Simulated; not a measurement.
**LaNi2Ge2 (I4/mmm): from the first guess to the electronic structure**

What volume does LaNi2Ge2 (I4/mmm) take, and is it a metal or an insulator at this level? The pressure is brought towards zero step by step, and the electronic structure follows.

Program: an electronic-structure code. Level of theory: DFT r²SCAN, scalar-relativistic, plane waves, PAW (the target; the first runs use scalar-relativistic PBE). These are calculated values, not measurements.

**Measured values to compare with.**

From “Structural, Thermal, Magnetic and Electronic Transport Properties of the LaNi2(Ge1-xPx)2 System”, 2011, arxiv:1112.1864, for a powder of LaNi2Ge2 at 300 K: lattice constant a 4.18586 ± 0.00004 Å; lattice constant c 9.9042 ± 0.0001 Å.

How close the calculation comes is told below.

## 1. The starting structure

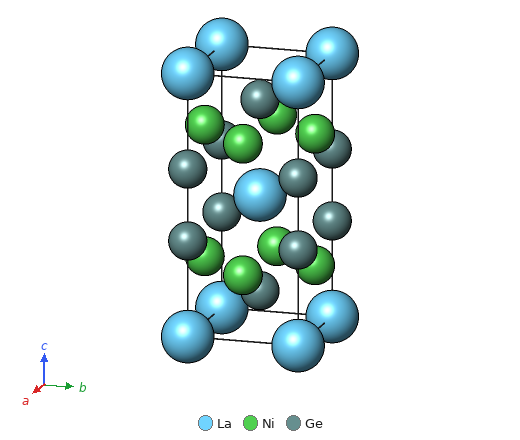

Start, viewed slightly off an axis; lanthanum blue, nickel green, germanium teal. Atoms on the faces are drawn again on the opposite ones. The cell drawn here is the conventional one.

Coordinates:

```xyz
5
Lattice="-2.0922 2.0922 4.9408 2.0922 -2.0922 4.9408 2.0922 2.0922 -4.9408" Properties=species:S:1:pos:R:3 pbc="T T T"
La    0.0000    0.0000    0.0000
Ni    2.0922    0.0000    2.4704
Ni    0.0000    2.0922    2.4704
Ge    0.0000    0.0000    6.2907
Ge    0.0000    0.0000    3.5909
```

## 2. Full relaxation (PBE, 6×6×6 mesh)

The input, input.yaml:

```yaml
crystal:
  lattice:
    - [-2.0921672571, 2.0921672571, 4.9407751216]
    - [2.0921672571, -2.0921672571, 4.9407751216]
    - [2.0921672571, 2.0921672571, -4.9407751216]
  atoms:
    - { symbol: La, position: [0.0, 0.0, 0.0] }
    - { symbol: Ni, position: [0.25, 0.75, 0.5] }
    - { symbol: Ni, position: [0.75, 0.25, 0.5] }
    - { symbol: Ge, position: [0.63660588, 0.63660588, 0.0] }
    - { symbol: Ge, position: [0.36339412, 0.36339412, 0.0] }
basis:
  ecutwfc: 420
  ecutrho_ratio: 4
kpoints:
  mp_grid: { grid: [6, 6, 6] }
hamiltonian:
  xc: pbe
scf:
  occupations: { method: gaussian, width: 0.05 }
output:
  forces: true
  stress: true
  eigenvalues: true
relax:
  f_tol: 0.03
  max_steps: 60
  cell: { stress_tol: 0.3 }
```

Started as:

```console
> dft run input.yaml --threads 2 --pin off --max-ram 5120MiB --backend cpu --events-out ev --progress --plain --runs-dir out
```

Output:

```text
Warning: RAYON_NUM_THREADS=2 ignored (pool sized by the plan → 2); use --threads N
Engine: dft, x86_64-unknown-linux-gnu
Pseudopotentials: kind: paw
Pseudopotential: La, paw, valence charge 11, recommended cutoff 420 eV (normal), La.paw
Pseudopotential: Ni, paw, valence charge 18, recommended cutoff 420 eV (normal), Ni.paw
Pseudopotential: Ge, paw, valence charge 14, recommended cutoff 420 eV (normal), Ge.paw
Functional definition: PBE
  parameter kappa = 0.804
  parameter beta = 0.06672455060314922
  exchange = pbe_x(kappa = kappa, mu = beta*pi^2/3)
  correlation = pbe_c(beta = beta)
Crystal: 5 atoms, lattice volume = 86.506 Å³
Basis set: ecut = 420 eV, 1661 PW (Γ), exchange–correlation on 80×80×80 points (8 copies of the dense FFT grid, shifted against one another)
Bands: 45, of which v1, the nominal top of the filled ones, is band 38 counted from 1 (37 counted from 0)
Symmetry: 16 space group operations
Space group: I4/mmm (ITA 139), of the structure as read, at distance tolerance 4.4e-5 Å
k-points: 30 of 216
Non-local potential: La, projectors of the file, l = 0: 3, l = 1: 2, l = 2: 2, l = 3: 3
Non-local potential: Ni, projectors of the file, l = 0: 3, l = 1: 2, l = 2: 3, l = 3: 1
Non-local potential: Ge, projectors of the file, l = 0: 2, l = 1: 2, l = 2: 3, l = 3: 1
PAW form: soft (Blöchl's): semilocal exchange-correlation on the pseudo side does not see the compensation charge
PAW one-centre angular grid: La, 590 points (default); XC on 64 Gauss nodes
PAW one-centre angular grid: Ni, 590 points (default); XC on 64 Gauss nodes
PAW one-centre angular grid: Ge, 590 points (default); XC on 64 Gauss nodes
Initial density: superposition of atomic densities (neutral atoms: chi_scale 0, normalization atom), corrected by the library's trained network
Initial wavefunctions: pseudopotential atomic-orbital guess
Functional: x = pbe(κ = 0.804, μ = 0.2195149727645171), c = pbe(β = 0.06672455060314922)
SCF iter   1: F=—  HF=-26522.928051 eV  |F-HF|=—  |Δ(HF+E_count)|=         —  Δρ=3.90e-3  dr2=1.32e-2  ethr=1.77e-3  ⟨swp⟩=5.8  Hψ=4629  notcnv=0  defer=2
preconditioner: auto → Kerker (q_TF=auto, 2.664 Å⁻¹)  [metal: Δε(μ)=0.047 eV  Ē_g=13.803 eV  σ=0.050 eV  W_gap=0.48  n_scr=32 (ndim 8)  ℏωp=30.1 eV  f_vac=0.000  D(μ)=4.26/eV (n_scr^D=32)]
SCF iter   2: F=—  HF=-26522.926611 eV  |F-HF|=—  |Δ(HF+E_count)|=   1.44e-3  Δρ=9.81e-4  dr2=1.39e-3  ethr=1.76e-5  ⟨swp⟩=2.6  Hψ=2603  notcnv=0  defer=13
SCF iter   3: F=—  HF=-26522.926491 eV  |F-HF|=—  |Δ(HF+E_count)|=   1.20e-4  Δρ=5.32e-4  dr2=4.93e-4  ethr=1.85e-6  ⟨swp⟩=2.2  Hψ=2024  notcnv=0  defer=13
SCF iter   4: F=—  HF=-26522.926445 eV  |F-HF|=—  |Δ(HF+E_count)|=   4.55e-5  Δρ=1.59e-4  dr2=2.01e-5  ethr=6.57e-7  ⟨swp⟩=2.0  Hψ=1802  notcnv=0  defer=13
SCF iter   5: F=—  HF=-26522.926450 eV  |F-HF|=—  |Δ(HF+E_count)|=   4.32e-6  Δρ=7.07e-5  dr2=3.84e-6  ethr=2.68e-8  ⟨swp⟩=2.0  Hψ=2114  notcnv=0  defer=13
SCF iter   6: F=—  HF=-26522.926449 eV  |F-HF|=—  |Δ(HF+E_count)|=   4.66e-7  Δρ=2.00e-5  dr2=4.62e-7  ethr=5.12e-9  ⟨swp⟩=2.0  Hψ=2205  notcnv=0  defer=13
SCF iter   7: F=—  HF=-26522.926449 eV  |F-HF|=—  |Δ(HF+E_count)|=   1.01e-7  Δρ=1.57e-5  dr2=1.59e-7  ethr=1.33e-10  ⟨swp⟩=9.4  Hψ=6398  notcnv=0
SCF iter   8: F=-26522.926449 eV  HF=-26522.926449 eV  |F-HF|=8.88e-9  |Δ(HF+E_count)|=   2.56e-8  Δρ=2.55e-6  dr2=1.55e-8  ethr=1.33e-10  ⟨swp⟩=4.6  Hψ=4858  notcnv=0
SCF 1 converged in 8 iterations: F = -26522.926449 eV  dr2 = 1.55e-8
relax step   1: F+E_penalty+E_count = -26522.92644913 eV  Δ(F+E_penalty+E_count) = +0.000e0 eV  max|allowed force component| = 2.644e-1 eV/Å  Δτ_max = 0.0000 Å  P = +2.597 GPa  Ω = 86.506 Å³  (8 SCF iters, dr2 threshold 1.00e-7 eV, accepted)
Crystal: 5 atoms, lattice volume = 88.261 Å³
Basis set: ecut = 420 eV, 1677 PW (Γ), exchange–correlation on 80×80×80 points (8 copies of the dense FFT grid, shifted against one another)
Initial density: handed on by an earlier stage of this run
Initial wavefunctions: those handed on with the density
iter 1 solved again at ethr=3.46e-6 eV; its pass at ethr=3.10e-3 eV (dr2=2.59e-3 eV) is discarded
SCF iter   1: F=—  HF=-26522.942087 eV  |F-HF|=—  |Δ(HF+E_count)|=         —  Δρ=1.94e-3  dr2=2.86e-3  ethr=3.46e-6  ⟨swp⟩=2.1  Hψ=6865  notcnv=0
preconditioner: auto → Kerker (q_TF=auto, 2.655 Å⁻¹)  [metal: Δε(μ)=0.041 eV  Ē_g=13.707 eV  σ=0.050 eV  W_gap=0.42  n_scr=32 (ndim 8)  ℏωp=29.8 eV  f_vac=0.000  D(μ)=3.88/eV (n_scr^D=32)]
SCF iter   2: F=—  HF=-26522.941698 eV  |F-HF|=—  |Δ(HF+E_count)|=   3.89e-4  Δρ=5.39e-4  dr2=3.92e-4  ethr=3.46e-6  ⟨swp⟩=2.0  Hψ=1601  notcnv=0
SCF iter   3: F=—  HF=-26522.941590 eV  |F-HF|=—  |Δ(HF+E_count)|=   1.08e-4  Δρ=2.52e-4  dr2=9.14e-5  ethr=5.22e-7  ⟨swp⟩=2.0  Hψ=2104  notcnv=0
SCF iter   4: F=—  HF=-26522.941565 eV  |F-HF|=—  |Δ(HF+E_count)|=   2.47e-5  Δρ=1.20e-4  dr2=1.30e-5  ethr=1.22e-7  ⟨swp⟩=2.0  Hψ=2184  notcnv=0
SCF iter   5: F=—  HF=-26522.941563 eV  |F-HF|=—  |Δ(HF+E_count)|=   1.57e-6  Δρ=1.90e-5  dr2=3.39e-7  ethr=1.73e-8  ⟨swp⟩=2.0  Hψ=2158  notcnv=0
SCF iter   6: F=-26522.941563 eV  HF=-26522.941563 eV  |F-HF|=2.61e-8  |Δ(HF+E_count)|=   1.99e-7  Δρ=1.32e-5  dr2=1.07e-7  ethr=4.52e-10  ⟨swp⟩=6.0  Hψ=5783  notcnv=0
SCF 2 converged in 6 iterations: F = -26522.941563 eV  dr2 = 1.07e-7
relax step   2: F+E_penalty+E_count = -26522.94156326 eV  Δ(F+E_penalty+E_count) = -1.511e-2 eV  max|allowed force component| = 1.529e-1 eV/Å  Δτ_max = 0.0014 Å  P = +0.232 GPa  Ω = 88.261 Å³  energy of the carried Pulay correction = -3.713e-4 eV  (6 SCF iters, dr2 threshold 5.00e-7 eV, accepted)
Crystal: 5 atoms, lattice volume = 88.298 Å³
Basis set: ecut = 420 eV, 1693 PW (Γ), exchange–correlation on 80×80×80 points (8 copies of the dense FFT grid, shifted against one another)
iter 1 solved again at ethr=4.31e-7 eV; its pass at ethr=3.10e-3 eV (dr2=3.23e-4 eV) is discarded
SCF iter   1: F=—  HF=-26522.943754 eV  |F-HF|=—  |Δ(HF+E_count)|=         —  Δρ=6.71e-4  dr2=3.29e-4  ethr=4.31e-7  ⟨swp⟩=2.0  Hψ=5271  notcnv=0
preconditioner: auto → Kerker (q_TF=auto, 2.655 Å⁻¹)  [metal: Δε(μ)=0.013 eV  Ē_g=13.682 eV  σ=0.050 eV  W_gap=0.14  n_scr=32 (ndim 8)  ℏωp=29.8 eV  f_vac=0.000  D(μ)=3.75/eV (n_scr^D=32)]
SCF iter   2: F=—  HF=-26522.943728 eV  |F-HF|=—  |Δ(HF+E_count)|=   2.62e-5  Δρ=3.70e-4  dr2=1.39e-4  ethr=4.31e-7  ⟨swp⟩=1.0  Hψ=1350  notcnv=0
SCF iter   3: F=—  HF=-26522.943710 eV  |F-HF|=—  |Δ(HF+E_count)|=   1.85e-5  Δρ=7.22e-5  dr2=9.08e-6  ethr=1.85e-7  ⟨swp⟩=2.0  Hψ=1752  notcnv=0
SCF iter   4: F=—  HF=-26522.943708 eV  |F-HF|=—  |Δ(HF+E_count)|=   1.36e-6  Δρ=4.58e-5  dr2=1.29e-6  ethr=1.21e-8  ⟨swp⟩=2.0  Hψ=2395  notcnv=0
iter 5 did not close the SCF: its close was put off for the readings that it lacked (scf_convergence_deferred on its scf_iter line)
SCF iter   5: F=-26522.943708 eV  HF=-26522.943708 eV  |F-HF|=5.69e-8  |Δ(HF+E_count)|=   3.48e-7  Δρ=9.75e-6  dr2=1.18e-7  ethr=1.72e-9  ⟨swp⟩=2.0  Hψ=2317  notcnv=0
SCF iter   6: F=-26522.943708 eV  HF=-26522.943708 eV  |F-HF|=1.98e-8  |Δ(HF+E_count)|=   1.19e-8  Δρ=5.44e-6  dr2=2.21e-8  ethr=1.58e-10  ⟨swp⟩=3.3  Hψ=5366  notcnv=0
SCF 3 converged in 6 iterations: F = -26522.943708 eV  dr2 = 2.21e-8
relax step   3: F+E_penalty+E_count = -26522.94370785 eV  Δ(F+E_penalty+E_count) = -2.145e-3 eV  max|allowed force component| = 6.484e-2 eV/Å  Δτ_max = 0.0098 Å  P = +0.015 GPa  Ω = 88.298 Å³  energy of the carried Pulay correction = -3.792e-4 eV  (6 SCF iters, dr2 threshold 5.00e-7 eV, accepted)
Crystal: 5 atoms, lattice volume = 88.191 Å³
iter 1 solved again at ethr=1.16e-7 eV; its pass at ethr=3.10e-3 eV (dr2=8.67e-5 eV) is discarded
SCF iter   1: F=—  HF=-26522.944362 eV  |F-HF|=—  |Δ(HF+E_count)|=         —  Δρ=4.86e-4  dr2=9.20e-5  ethr=1.16e-7  ⟨swp⟩=3.0  Hψ=6674  notcnv=0
preconditioner: auto → Kerker (q_TF=auto, 2.656 Å⁻¹)  [metal: Δε(μ)=0.022 eV  Ē_g=13.689 eV  σ=0.050 eV  W_gap=0.24  n_scr=32 (ndim 8)  ℏωp=29.9 eV  f_vac=0.000  D(μ)=3.81/eV (n_scr^D=32)]
SCF iter   2: F=—  HF=-26522.944362 eV  |F-HF|=—  |Δ(HF+E_count)|=   4.65e-7  Δρ=2.72e-4  dr2=4.14e-5  ethr=1.16e-7  ⟨swp⟩=1.1  Hψ=1352  notcnv=0
SCF iter   3: F=—  HF=-26522.944360 eV  |F-HF|=—  |Δ(HF+E_count)|=   1.70e-6  Δρ=5.43e-5  dr2=2.46e-6  ethr=5.53e-8  ⟨swp⟩=2.1  Hψ=2007  notcnv=0
SCF iter   4: F=—  HF=-26522.944359 eV  |F-HF|=—  |Δ(HF+E_count)|=   7.13e-7  Δρ=2.31e-5  dr2=6.43e-7  ethr=3.28e-9  ⟨swp⟩=2.1  Hψ=2397  notcnv=0
iter 5 did not close the SCF: its close was put off for the readings that it lacked (scf_convergence_deferred on its scf_iter line)
SCF iter   5: F=-26522.944359 eV  HF=-26522.944359 eV  |F-HF|=4.11e-8  |Δ(HF+E_count)|=   1.03e-7  Δρ=6.75e-6  dr2=5.82e-8  ethr=8.57e-10  ⟨swp⟩=2.0  Hψ=2223  notcnv=0
SCF iter   6: F=-26522.944359 eV  HF=-26522.944359 eV  |F-HF|=7.68e-9  |Δ(HF+E_count)|=   5.71e-9  Δρ=2.99e-6  dr2=7.06e-9  ethr=7.76e-11  ⟨swp⟩=3.1  Hψ=5331  notcnv=0
SCF 4 converged in 6 iterations: F = -26522.944359 eV  dr2 = 7.06e-9
relax step   4: F+E_penalty+E_count = -26522.94435931 eV  Δ(F+E_penalty+E_count) = -6.515e-4 eV  max|allowed force component| = 2.218e-3 eV/Å  Δτ_max = 0.0078 Å  P = -0.000 GPa  Ω = 88.191 Å³  energy of the carried Pulay correction = -3.567e-4 eV  (6 SCF iters, dr2 threshold 2.63e-7 eV, accepted)
Initial wavefunctions: pseudopotential atomic-orbital guess (no wavefunctions were taken with the density)
iter 1 solved again at ethr=2.20e-7 eV; its pass at ethr=3.10e-3 eV (dr2=1.65e-4 eV) is discarded
SCF iter   1: F=—  HF=-26522.942286 eV  |F-HF|=—  |Δ(HF+E_count)|=         —  Δρ=7.86e-4  dr2=1.20e-5  ethr=2.20e-7  ⟨swp⟩=4.0  Hψ=8487  notcnv=0
preconditioner: auto → Kerker (q_TF=auto, 2.656 Å⁻¹)  [metal: Δε(μ)=0.021 eV  Ē_g=13.693 eV  σ=0.050 eV  W_gap=0.24  n_scr=32 (ndim 8)  ℏωp=29.9 eV  f_vac=0.000  D(μ)=3.81/eV (n_scr^D=32)]
SCF iter   2: F=—  HF=-26522.944089 eV  |F-HF|=—  |Δ(HF+E_count)|=   1.80e-3  Δρ=3.99e-4  dr2=2.94e-6  ethr=1.60e-8  ⟨swp⟩=1.8  Hψ=1780  notcnv=0
SCF iter   3: F=—  HF=-26522.944703 eV  |F-HF|=—  |Δ(HF+E_count)|=   6.14e-4  Δρ=1.86e-5  dr2=9.14e-8  ethr=3.91e-9  ⟨swp⟩=2.3  Hψ=2146  notcnv=0
SCF iter   4: F=—  HF=-26522.944704 eV  |F-HF|=—  |Δ(HF+E_count)|=   6.98e-7  Δρ=2.34e-6  dr2=2.51e-9  ethr=1.22e-10  ⟨swp⟩=2.2  Hψ=2368  notcnv=0
iter 5 did not close the SCF: its close was put off for the readings that it lacked (scf_convergence_deferred on its scf_iter line)
SCF iter   5: F=-26522.944704 eV  HF=-26522.944704 eV  |F-HF|=1.34e-9  |Δ(HF+E_count)|=   1.34e-8  Δρ=1.22e-6  dr2=1.69e-9  ethr=3.35e-12  ⟨swp⟩=2.2  Hψ=2276  notcnv=0
SCF iter   6: F=-26522.944704 eV  HF=-26522.944704 eV  |F-HF|=4.33e-10  |Δ(HF+E_count)|=    0.00e0  Δρ=6.05e-7  dr2=4.83e-10  ethr=2.25e-12  ⟨swp⟩=3.1  Hψ=4713  notcnv=0
SCF 5 converged in 6 iterations: F = -26522.944704 eV  dr2 = 4.83e-10
relax step   5: F+E_penalty+E_count = -26522.94470384 eV  Δ(F+E_penalty+E_count) = -3.445e-4 eV  max|allowed force component| = 2.283e-3 eV/Å  Δτ_max = 0.0000 Å  P = -0.004 GPa  Ω = 88.191 Å³  stress off target by 2.85e-2 GPa  SCF on the basis re-selected at this cell (its energy is not comparable with the rows above)  (6 SCF iters)
basis re-selected at this cell: Δ(F+E_penalty+E_count) = -3.445e-4 eV, ΔP = -0.004 GPa vs the last step (what re-selecting the basis moved, of the pressure what is left beyond the Pulay correction that the steps carried, after the strain that the cell walked since its last selection, with what the two solves' SCF thresholds leave and, on support functions, any second-order correction that the steps lacked; it is no measure of the basis error at this ecutwfc). This SCF's stress stands 2.85e-2 GPa from its target on what of the cell is left free (relax.cell.stress_tol is 3.00e-1 GPa) and its largest allowed force component is 2.28e-3 eV/Å (relax.f_tol is 3.00e-2 eV/Å): within both
SCF converged after 6 iterations
Free energy (F): -26522.944704 eV
Harris-Foulkes:  -26522.944704 eV  (|F-HF|=4.33e-10)
Internal energy: -26522.939938 eV  (E = F + TS)
E sigma→0 (E₀):  -26522.942321 eV
Entropy (-TS):   -0.004766 eV (-0.953 meV/atom)
Fermi energy:    13.677362 eV
--- Per-component energies (eV) ---
  E_band       = -877.667433
  E_kinetic    = 984.917035
  E_local      = -14179.930992  (includes V_loc(G=0)·N_el)
  E_nonlocal   = 2210.244525
  E_hartree    = 6179.385900
  E_xc         = -461.576894
  E_vxc        = -497.593704  (∫ρ·V_xc dr)
  E_paw        = -12723.165526  (= ΣΔE_a)
  E_vpaw       = -1754.080045  (= ΣTr[D̂ρ^β])
  E_aug_tail   = 0.001596  (compensation charges beyond the density's cutoff)
  E_ewald      = -8532.815583
  E_smearing   = -0.004766  (= −TS)
  E_closure    = 0.000000  (closes the sum)
  Σ components = -26522.944704   (vs F -26522.944704, Δ=0.00e0)
--- Forces (eV/Å), atoms counted from 1 ---
  atom   1  La    -0.00000000    -0.00000000    -0.00000000
  atom   2  Ni     0.00000000     0.00000000     0.00000000
  atom   3  Ni    -0.00000000    -0.00000000     0.00000000
  atom   4  Ge     0.00000000     0.00000000     0.00228261
  atom   5  Ge     0.00000000     0.00000000    -0.00228261
  max |Σ_I F_I| component: 2.43e-17 eV/Å
--- Stress (GPa, compression-positive) ---
        0.007862       0.000000       0.000000
        0.000000       0.007862       0.000000
        0.000000       0.000000      -0.028498
  P = ⅓ Tr σ = -0.0043 GPa (-0.043 kbar)
--- Band table (eV; the first three rows and the last of 30) ---
  k-point 0: bands = ["-89.2832", "-89.2815", "-49.7066", "-49.7042", "-49.6934", "-49.6934", "-49.6797", "-49.6797", "-18.5422", "-10.4263", "-10.3798", "-10.3798", "-10.3419", "-10.3419", "-10.3210", "-10.3193", "-10.3156", "-10.3083", "-10.2947", "-2.3540", "-2.2032", "-2.2032", "2.9248", "6.4741", "8.7063", "10.9323", "10.9323", "11.2560", "11.5397", "11.5397", "11.8374", "12.1582", "12.4430", "12.4430", "12.4864", "12.5074", "12.9520", "13.3280", "15.0507", "15.0507", "15.5180", "16.1379", "16.2464", "16.2596", "16.2596"]
  k-point 1: bands = ["-89.2830", "-89.2817", "-49.7063", "-49.7045", "-49.6937", "-49.6897", "-49.6835", "-49.6794", "-18.5325", "-10.4266", "-10.3818", "-10.3804", "-10.3430", "-10.3407", "-10.3201", "-10.3174", "-10.3143", "-10.3081", "-10.2960", "-2.3338", "-2.3289", "-2.2747", "3.4177", "6.3079", "9.0099", "10.3640", "10.4775", "11.0447", "11.4010", "11.4183", "12.1376", "12.2447", "12.2646", "12.3182", "12.4328", "12.6524", "13.1727", "13.3071", "13.9687", "15.5842", "16.0078", "16.1358", "16.2100", "16.2113", "16.2237"]
  k-point 2: bands = ["-89.2826", "-89.2821", "-49.7057", "-49.7051", "-49.6944", "-49.6910", "-49.6823", "-49.6789", "-18.5135", "-10.4271", "-10.3877", "-10.3818", "-10.3451", "-10.3379", "-10.3181", "-10.3138", "-10.3122", "-10.3056", "-10.2990", "-2.4774", "-2.4145", "-2.2967", "4.1869", "6.1635", "8.7712", "9.1945", "10.7572", "11.2925", "11.4500", "11.5173", "11.9356", "12.1138", "12.1695", "12.2402", "12.2989", "12.5388", "13.2035", "13.3197", "13.5923", "15.9026", "15.9073", "16.0336", "16.1009", "16.1964", "16.2341"]
  k-point 29: bands = ["-89.2832", "-89.2815", "-49.7067", "-49.7042", "-49.6934", "-49.6934", "-49.6797", "-49.6797", "-18.5405", "-10.4301", "-10.3865", "-10.3865", "-10.3347", "-10.3347", "-10.3252", "-10.3152", "-10.3103", "-10.3026", "-10.3004", "-2.4879", "-2.2073", "-2.2073", "4.3092", "4.4463", "9.8482", "10.7744", "10.7744", "11.2778", "11.4056", "11.4056", "11.4543", "11.4764", "12.4861", "12.9501", "12.9501", "12.9519", "14.0730", "14.7490", "15.5826", "15.7500", "15.9523", "15.9523", "16.1711", "16.4520", "16.4753"]
--- Relaxed structure (4 steps of the walk, 4 accepted, 1 SCFs on fresh bases) ---
  F+E_penalty+E_count = -26522.94470384 eV   max|allowed force component| = 2.283e-3 eV/Å   (the final SCF, on the basis selected at the relaxed cell)
  cell:  # Å, volume = 88.1910 Å³
    - [-2.1050849895964148, 2.1050849895964148, 4.975365082136633]
    - [2.1050849895964148, -2.1050849895964148, 4.975365082136633]
    - [2.1050849895964148, 2.1050849895964148, -4.975365082136633]
  atoms:
    - { symbol: La, position: [1.1992230228633046e-35, -7.767081647330549e-36, 4.225148581302497e-36] }
    - { symbol: Ni, position: [0.24999999999999997, 0.75, 0.5] }
    - { symbol: Ni, position: [0.75, 0.24999999999999997, 0.5] }
    - { symbol: Ge, position: [0.6346835211036028, 0.6346835211036028, 5.63877459166507e-35] }
    - { symbol: Ge, position: [0.365316478896397, 0.365316478896397, 3.0986765641313405e-35] }
```

It took 18 s on 2 threads of Intel Xeon Platinum 8375C at 2.90GHz (Ice Lake), shared host; peak memory 0.55 GiB.

How the relaxation went:

```csv
step,energy from step 1 (meV/atom),largest force component (eV/Å),pressure (GPa),volume (Å³/atom)
1,0.0,0.264,2.60,17.301
2,-3.0,0.153,0.23,17.652
3,-3.5,0.065,0.02,17.660
4,-3.6,0.002,0.00,17.638
5,-3.7,0.002,0.00,17.638
```

Step 1 is the start. Step 5 repeats the geometry before it on a plane-wave basis chosen anew for the final cell, which shifts the energy by -0.1 meV/atom.

Read off: volume 17.638 Å³/atom, pressure 0.00 GPa, a metal on this mesh.

(Part 1 of 3 ends here.)
